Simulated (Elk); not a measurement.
**Ti2Co: a list in the functional**

Aim: see how far moments and order energies of Ti2Co move with the functional, and what each set costs.

Main program and level: Elk 11.2.3 (patched build); several functionals; all-electron APW+lo, Dirac cores, scalar-relativistic bands.

## 1. Set-up

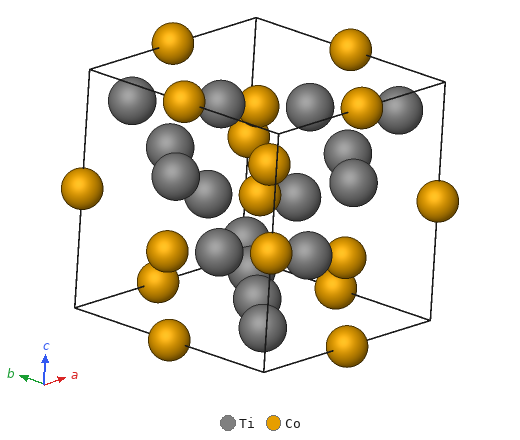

The starting structure, seen from a free direction (titanium grey, cobalt orange). This picture shows the conventional cell, with its axes. Some periodic images of atoms are drawn too.

The Ti–Ti (2.38 Å) distance is far shorter than such contacts usually are: the cell is unrelaxed and compressed, and its state need not be the compound's.

## 2. Set 1 (LDA (Perdew-Wang)), start ferro ++

Each set takes another functional on the same cell and mesh.

Moments are seeded by fields in the spheres (the last three columns under atoms), set against the wanted direction and reduced each loop.

elk.in reads:

```
tasks
  0

xctype
  3

rgkmax
  7.0

nempty
  12

swidth
  0.002

reducebf
  0.5

epsengy
  1e-05

maxscl
  100

lmaxi
  3

spinpol
  .true.

sppath
  './'

avec
  0.00000000000 6.35892840937 6.35892840937
  6.35892840937 0.00000000000 6.35892840937
  6.35892840937 6.35892840937 0.00000000000

atoms
  2
  'Ti.in'
  4
  0.6250000000 0.6250000000 0.6250000000   0.000000 0.000000 0.000000
  0.1250000000 0.6250000000 0.6250000000   0.000000 0.000000 0.000000
  0.6250000000 0.6250000000 0.1250000000   0.000000 0.000000 0.000000
  0.6250000000 0.1250000000 0.6250000000   0.000000 0.000000 0.000000
  'Co.in'
  2
  0.0000000000 0.0000000000 0.0000000000   0.000000 0.000000 -0.150000
  0.2500000000 0.2500000000 0.2500000000   0.000000 0.000000 -0.150000

ngridk
  6 6 6
```

Started as:

```sh
$ OMP_NUM_THREADS=4 elk
```

Numbers of over 12 decimals in the logs are rounded to 6 here.

Output:

```text
Warning(gndstate): core states of species 2 leak from the muffin-tin :   0.4905652672E-03

--- INFO.OUT ---
┌─────────────────────────┐
│ Elk code version 11.2.3 │
└─────────────────────────┘

All units are atomic (Hartree, Bohr, etc.)

┌─────────────────────────────────────────────────┐
│ Ground-state run starting from atomic densities │
└─────────────────────────────────────────────────┘

Lattice vectors :
   0.000000000       6.358928409       6.358928409
   6.358928409       0.000000000       6.358928409
   6.358928409       6.358928409       0.000000000

Species : 1 (Ti)
 parameters loaded from : Ti.in
 name : titanium
 nuclear charge    :   -22.00000000
 electronic charge :    22.00000000
 atomic mass :    87256.20317
 muffin-tin radius :    2.223220700
 number of radial points in muffin-tin :    497
 inner part over the whole radius :   0.9901131470E-02
 number on inner part of muffin-tin    :    349
 approximate nuclear radius :   0.6805665174E-04
 number of mesh points to nuclear radius :    164
 atomic positions (lattice), magnetic fields (Cartesian) :
  1 :   0.00000000  0.00000000  0.00000000    0.00000000  0.00000000  0.00000000
  2 :   0.50000000  0.00000000  0.00000000    0.00000000  0.00000000  0.00000000
  3 :   0.00000000  0.00000000  0.50000000    0.00000000  0.00000000  0.00000000
  4 :   0.00000000  0.50000000  0.00000000    0.00000000  0.00000000  0.00000000

Species : 2 (Co)
 parameters loaded from : Co.in
 name : cobalt
 nuclear charge    :   -27.00000000
 electronic charge :    27.00000000
 atomic mass :    107428.6517
 muffin-tin radius :    2.400000000
 number of radial points in muffin-tin :    497
 inner part over the whole radius :   0.9997676968E-02
 number on inner part of muffin-tin    :    351
 approximate nuclear radius :   0.7243775530E-04
 number of mesh points to nuclear radius :    167
 atomic positions (lattice), magnetic fields (Cartesian) :
  1 :   0.37500000  0.37500000  0.37500000    0.00000000  0.00000000 -0.15000000
  2 :  -0.37500000 -0.37500000 -0.37500000    0.00000000  0.00000000 -0.15000000

Total number of atoms per unit cell :    6
Total muffin-tin volume :    299.9297072
 ratio of muffin-tin to unit cell volume :   0.5832270806

Spin treatment :
 spin-polarised
 global magnetic field (Cartesian) :    0.000000000       0.000000000       0.000000000
 collinear magnetisation in z-direction

Number of Bravais lattice symmetries :   48
Number of crystal symmetries         :   48
Crystal has inversion symmetry
Real symmetric eigensolver will be used

k-point grid :      6     6     6
k-point offset :    0.000000000       0.000000000       0.000000000
k-point set is reduced with full crystal symmetry group
Total number of k-points :       16

Muffin-tin radius times maximum |G+k| :    7.000000000
 using average radius
Maximum |G+k| for APW functions       :    3.067286898
Maximum (1/2)|G+k|²                   :    4.704124456
Maximum |G| for potential and density :    12.00000000
Constant for pseudocharge density :    7
 order of it for each species :   14  14
 order of it for pair densities of each species (exact exchange by exxq0 0: 14) :    9  11
Radial integration step length :    1

G-vector grid sizes :     35    35    35
Number of G-vectors :    15065

Maximum angular momentum used for
 APW functions            :    8
 outer part of muffin-tin :    6
 inner part of muffin-tin :    3

Number of empty states         :     72
Total number of valence states :    224
Total number of core states    :     64

Third-order local-orbitals added for an l without core states : T
Total number of local-orbitals :    116

Exchange-correlation functional :      3     0     0
 Perdew-Wang/Ceperley-Alder, Phys. Rev. B 45, 13244 (1992)
 gradient requirement :    0
 local density approximation (LDA)

Smearing type :    3
 Fermi-Dirac
Smearing width :   0.2000000000E-02
Effective electronic temperature (K) :    631.5500496

Mixing type :    3
 Broyden mixing, J. Phys. A: Math. Gen. 17, L317 (1984)

Kohn-Sham potential initialised from atomic data

┌──────────────────────────────┐
│ Self-consistent loop started │
└──────────────────────────────┘

┌─────────────────┐
│ Loop number : 1 │
└─────────────────┘

Energies :
 Fermi                       :     0.260722
 sum of occupied eigenvalues :     -3591.3059058314
 electron kinetic            :      6240.4412695760
 core electron kinetic       :      5711.8638988605
 Coulomb                     :     -12154.703025201
 Coulomb potential           :     -9487.1108151832
 nuclear-nuclear             :     -1102.3343862975
 electron-nuclear            :     -12659.592708007
 Hartree                     :      1607.2240691031
 Madelung                    :     -7411.1476176095
 xc potential                :     -344.36163758335
 xc effective B-field        :    -0.256075
 external B-field            :      0.000000
 exchange                    :     -262.93504391880
 correlation                 :     -11.865904217686
 electron entropic           :    -0.20904994491466E-02
 total energy                :     -6189.0647942610
 (external B-field energy excluded from total)

Density of states at Fermi energy :    154.8499977
 (states/Hartree/unit cell)

Estimated indirect band gap :   0.9420813245E-03
 from k-point 2 to k-point 8
Estimated direct band gap   :   0.4405021178E-02
 at k-point 2

Charges :
 core                        :    64.00000000
 valence                     :    78.00000000
 interstitial                :    8.384197279
 muffin-tins (core leakage)
  species : 1 (Ti)
   atom 1                    :    21.07706478     ( -0.3463229827E-05)
   atom 2                    :    21.07706478     ( -0.3463229827E-05)
   atom 3                    :    21.07706478     ( -0.3463229827E-05)
   atom 4                    :    21.07706478     ( -0.3463229827E-05)
  species : 2 (Co)
   atom 1                    :    24.65377179     (  0.5166397343E-03)
   atom 2                    :    24.65377179     (  0.5166397343E-03)
 total in muffin-tins        :    133.6158027
 total calculated charge     :    141.9981518
 total charge                :    142.0000000
 error                       :   0.1848223566E-02

Moments :
 interstitial                :  -0.3253405253
 muffin-tins
  species : 1 (Ti)
   atom 1                    :  -0.1914314829
   atom 2                    :  -0.1914314829
   atom 3                    :  -0.1914314829
   atom 4                    :  -0.1914314829
  species : 2 (Co)
   atom 1                    :    2.571405870
   atom 2                    :    2.571405870
 total in muffin-tins        :    4.377085808
 total moment                :    4.051745282

[... earlier loops left out ...]

┌──────────────────┐
│ Loop number : 37 │
└──────────────────┘

Energies :
 Fermi                       :     0.341349
 sum of occupied eigenvalues :     -3581.0595338739
 electron kinetic            :      6261.3511083724
 core electron kinetic       :      5712.8323882883
 Coulomb                     :     -12175.101778005
 Coulomb potential           :     -9476.5566755202
 nuclear-nuclear             :     -1102.3343862975
 electron-nuclear            :     -12710.962896465
 Hartree                     :      1638.1955047573
 Madelung                    :     -7436.8234402452
 xc potential                :     -365.85064219785
 xc effective B-field        :    -0.33271634829440E-02
 external B-field            :      0.000000
 exchange                    :     -264.52836048885
 correlation                 :     -11.933596033839
 electron entropic           :    -0.38802036406493E-02
 total energy                :     -6190.2165063593
 (external B-field energy excluded from total)

Density of states at Fermi energy :    298.4898919
 (states/Hartree/unit cell)

Estimated indirect band gap :   0.2385621563E-03
 from k-point 9 to k-point 6
Estimated direct band gap   :   0.2402067820E-02
 at k-point 12

Charges :
 core                        :    64.00000000
 valence                     :    78.00000000
 interstitial                :    7.764319316
 muffin-tins (core leakage)
  species : 1 (Ti)
   atom 1                    :    20.44821844     ( -0.3463374345E-05)
   atom 2                    :    20.44821844     ( -0.3463374345E-05)
   atom 3                    :    20.44821844     ( -0.3463374345E-05)
   atom 4                    :    20.44821844     ( -0.3463374345E-05)
  species : 2 (Co)
   atom 1                    :    26.22140346     (  0.4905652672E-03)
   atom 2                    :    26.22140346     (  0.4905652672E-03)
 total in muffin-tins        :    134.2356807
 total calculated charge     :    141.9982346
 total charge                :    142.0000000
 error                       :   0.1765357772E-02

Moments :
 interstitial                :  -0.1620227851E-01
 muffin-tins
  species : 1 (Ti)
   atom 1                    :   0.3093034134E-01
   atom 2                    :   0.3093034134E-01
   atom 3                    :   0.3093034134E-01
   atom 4                    :   0.3093034134E-01
  species : 2 (Co)
   atom 1                    :   0.2892729830
   atom 2                    :   0.2892729830
 total in muffin-tins        :   0.7022673313
 total moment                :   0.6860650527

┌──────────────────────────────┐
│ Self-consistent loop stopped │
└──────────────────────────────┘

Warning : core states of species 2 leak from the muffin-tin :   0.4905652672E-03

Wrote STATE.OUT
```

Wall time 2.5 min (4 threads of Arm Neoverse V2, shared host); peak memory 0.39 GiB; 9.9 min of CPU time.

Spin moment in the muffin-tin sphere by atom:

| atom | spin moment in the muffin-tin sphere (μB) |
| --- | --- |
| Ti1 | 0.031 |
| Ti2 | 0.031 |
| Ti3 | 0.031 |
| Ti4 | 0.031 |
| Co5 | 0.289 |
| Co6 | 0.289 |

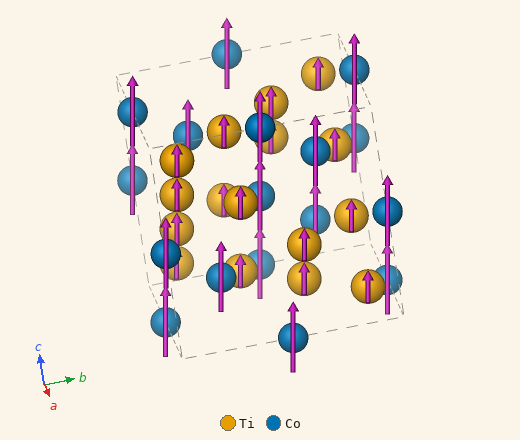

Spin moment in the muffin-tin sphere as arrows, the longest 0.289 μB. Up and down stand for the sign. Arrows give size and sign along the axis of quantisation, drawn up and down the page. Each arrow also spans its atom, so small moments look longer than they are. Some periodic images of atoms are drawn too.

Numbers from this step:

```
magnetization : 0.6861 μB
final state   : ferromagnetic
```

After 37 cycles the largest moment stands at 0.289 μB.

## 3. Set 1 (LDA (Perdew-Wang)), start antiferro +-

The second start gives the energy difference between the two end states, the quantity that is followed from set to set.

Changes to elk.in since step 2:

```diff
@@ -49,3 +49,3 @@
   0.0000000000 0.0000000000 0.0000000000   0.000000 0.000000 -0.150000
-  0.2500000000 0.2500000000 0.2500000000   0.000000 0.000000 -0.150000
+  0.2500000000 0.2500000000 0.2500000000   0.000000 0.000000 0.150000
```

Started as:

```sh
$ OMP_NUM_THREADS=4 elk
```

Output:

```text
Info(gndstate): no moment of its own; a second start begins; STATE.OUT holds the state before
Info(gndstate): the second start gave no lower state; one of another order, or behind a
 stronger field, isn't excluded
Warning(gndstate): core states of species 2 leak from the muffin-tin :   0.4906500780E-03

--- INFO.OUT ---
┌─────────────────────────┐
│ Elk code version 11.2.3 │
└─────────────────────────┘

All units are atomic (Hartree, Bohr, etc.)

┌─────────────────────────────────────────────────┐
│ Ground-state run starting from atomic densities │
└─────────────────────────────────────────────────┘

Lattice vectors :
   0.000000000       6.358928409       6.358928409
   6.358928409       0.000000000       6.358928409
   6.358928409       6.358928409       0.000000000

Species : 1 (Ti)
 muffin-tin radius :    2.223220700
 atomic positions (lattice), magnetic fields (Cartesian) :
  1 :   0.00000000  0.00000000  0.00000000    0.00000000  0.00000000  0.00000000
  2 :   0.50000000  0.00000000  0.00000000    0.00000000  0.00000000  0.00000000
  3 :   0.00000000  0.00000000  0.50000000    0.00000000  0.00000000  0.00000000
  4 :   0.00000000  0.50000000  0.00000000    0.00000000  0.00000000  0.00000000

Species : 2 (Co)
 muffin-tin radius :    2.400000000
 atomic positions (lattice), magnetic fields (Cartesian) :
  1 :   0.37500000  0.37500000  0.37500000    0.00000000  0.00000000 -0.15000000
  2 :  -0.37500000 -0.37500000 -0.37500000    0.00000000  0.00000000  0.15000000

Total number of atoms per unit cell :    6
Total muffin-tin volume :    299.9297072
 ratio of muffin-tin to unit cell volume :   0.5832270806

Spin treatment :
 spin-polarised
 global magnetic field (Cartesian) :    0.000000000       0.000000000       0.000000000
[...]
xc effective B-field        :    -0.61105360906775E-09
 external B-field            :      0.000000
 exchange                    :     -264.52616717304
 correlation                 :     -11.933843233136
 electron entropic           :    -0.39896035262454E-02
 total energy                :     -6190.2164957628
 (external B-field energy excluded from total)

Density of states at Fermi energy :    306.0002988
 (states/Hartree/unit cell)

Estimated indirect band gap :   0.4840337749E-03
 from k-point 9 to k-point 12
Estimated direct band gap   :   0.1343589964E-02
 at k-point 9

Charges :
 core                        :    64.00000000
 valence                     :    78.00000000
 interstitial                :    7.764896189
 muffin-tins (core leakage)
  species : 1 (Ti)
   atom 1                    :    20.44747848     ( -0.3463374142E-05)
   atom 2                    :    20.44747848     ( -0.3463374142E-05)
   atom 3                    :    20.44747848     ( -0.3463374142E-05)
   atom 4                    :    20.44747848     ( -0.3463374142E-05)
  species : 2 (Co)
   atom 1                    :    26.22259495     (  0.4906500780E-03)
   atom 2                    :    26.22259495     (  0.4906500780E-03)
 total in muffin-tins        :    134.2351038
 total calculated charge     :    141.9982389
 total charge                :    142.0000000
 error                       :   0.1761137805E-02

Moments :
 interstitial                :   0.6364316556E-20
 muffin-tins
  species : 1 (Ti)
   atom 1                    :   0.2240972162E-24
   atom 2                    :   0.2240972162E-24
   atom 3                    :   0.2240972162E-24
   atom 4                    :   0.2240972162E-24
  species : 2 (Co)
   atom 1                    :   0.1279101636E-03
   atom 2                    :  -0.1279101636E-03
 total in muffin-tins        :    0.000000000
 total moment                :   0.6364316556E-20

┌──────────────────────────────┐
│ Self-consistent loop stopped │
└──────────────────────────────┘

Warning : core states of species 2 leak from the muffin-tin :   0.4906500780E-03

Wrote STATE.OUT
```

Run time: 4.4 min. Hardware: 4 threads; peak memory 0.39 GiB.

The moments died away, and this build then starts once more from a stronger push, within the same count of loops. That gave no lower state.

Spin moment in the muffin-tin sphere by atom:

```csv
atom,spin moment in the muffin-tin sphere (μB)
Ti1,0.0000
Ti2,0.0000
Ti3,0.0000
Ti4,0.0000
Co5,0.0001
Co6,-0.0001
```

Read from the output:

* final state: non-magnetic

This start lies +0.1 meV a seeded atom from the first; its moments have collapsed.

## 4. Set 2 (PBE), start ferro ++

Changes to elk.in since step 3:

```diff
@@ -4,3 +4,3 @@
 xctype
-  3
+  20
 
@@ -49,3 +49,3 @@
   0.0000000000 0.0000000000 0.0000000000   0.000000 0.000000 -0.150000
-  0.2500000000 0.2500000000 0.2500000000   0.000000 0.000000 0.150000
+  0.2500000000 0.2500000000 0.2500000000   0.000000 0.000000 -0.150000
```

Started as:

```sh
$ OMP_NUM_THREADS=4 elk
```

Output:

```text
Warning(gndstate): core states of species 2 leak from the muffin-tin :   0.4686766498E-03

--- INFO.OUT ---
┌─────────────────────────┐
│ Elk code version 11.2.3 │
└─────────────────────────┘

All units are atomic (Hartree, Bohr, etc.)

┌─────────────────────────────────────────────────┐
│ Ground-state run starting from atomic densities │
└─────────────────────────────────────────────────┘

Lattice vectors :
   0.000000000       6.358928409       6.358928409
   6.358928409       0.000000000       6.358928409
[...]
muffin-tins
  species : 1 (Ti)
   atom 1                    :   0.4711984997E-01
   atom 2                    :   0.4711984997E-01
   atom 3                    :   0.4711984997E-01
   atom 4                    :   0.4711984997E-01
  species : 2 (Co)
   atom 1                    :   0.5716213950
   atom 2                    :   0.5716213950
 total in muffin-tins        :    1.331722190
 total moment                :    1.260384767

┌──────────────────────────────┐
│ Self-consistent loop stopped │
└──────────────────────────────┘

Warning : core states of species 2 leak from the muffin-tin :   0.4686766498E-03

Wrote STATE.OUT

[key lines of the parts left out:]
total energy                :     -6202.0730760302
```

The job ended after 3.8 min (4 threads; peak memory 0.5 GiB; 15 min of CPU time).

Numbers from this step:

- magnetization: 1.260 μB
- final state: ferromagnetic
- largest moment: 0.5716 μB

The largest moment moves by +0.28 μB from set 1, at 1.5 times its CPU time.

## 5. Set 2 (PBE), start antiferro +-

Changes to elk.in since step 4:

```diff
@@ -49,3 +49,3 @@
   0.0000000000 0.0000000000 0.0000000000   0.000000 0.000000 -0.150000
-  0.2500000000 0.2500000000 0.2500000000   0.000000 0.000000 -0.150000
+  0.2500000000 0.2500000000 0.2500000000   0.000000 0.000000 0.150000
```

Started as:

```sh
$ OMP_NUM_THREADS=4 elk
```

Output:

```text
Info(gndstate): no moment of its own; a second start begins; STATE.OUT holds the state before
Info(gndstate): the second start gave no lower state; one of another order, or behind a
 stronger field, isn't excluded
Warning(gndstate): core states of species 2 leak from the muffin-tin :   0.4689966140E-03

--- INFO.OUT ---
┌─────────────────────────┐
│ Elk code version 11.2.3 │
└─────────────────────────┘

All units are atomic (Hartree, Bohr, etc.)

┌─────────────────────────────────────────────────┐
[...]
muffin-tins
  species : 1 (Ti)
   atom 1                    :  -0.3217341350E-25
   atom 2                    :  -0.3217341350E-25
   atom 3                    :  -0.3217341350E-25
   atom 4                    :  -0.3217341350E-25
  species : 2 (Co)
   atom 1                    :   0.7761067519E-04
   atom 2                    :  -0.7761067519E-04
 total in muffin-tins        :    0.000000000
 total moment                :  -0.1055996973E-20

┌──────────────────────────────┐
│ Self-consistent loop stopped │
└──────────────────────────────┘

Warning : core states of species 2 leak from the muffin-tin :   0.4689966140E-03

Wrote STATE.OUT

[key lines of the parts left out:]
total energy                :     -6202.0726745995
```

Run time: 8.7 min. Hardware: 4 threads; peak memory 0.51 GiB; 34 min of CPU time.

The moments died away, and this build then starts once more from a stronger push, within the same count of loops. That gave no lower state.

This step gave:

| Property | Result |
| --- | --- |
| final state | non-magnetic |

This start lies +5.5 meV a seeded atom from the first, a change of +5.3 meV since set 1; its moments have collapsed.

[end of part 1 of 2]

[Logs and program files are shortened in this print: banners, set-up blocks, solver, clock and traceback lines can be left out without a mark of their own.]

[Logs are printed without paths, hosts, clocks, repeated set-up lines and the standing remarks that a program may print on its own settings, such as how far it seeks lower states.]

[Hosts, paths, dates, database ids (printed as entryN), source tags and the programs' standing remarks are cut or masked in the printed files.]

[Where a cell is said to come from a database of computed structures, the database is the Materials Project.]
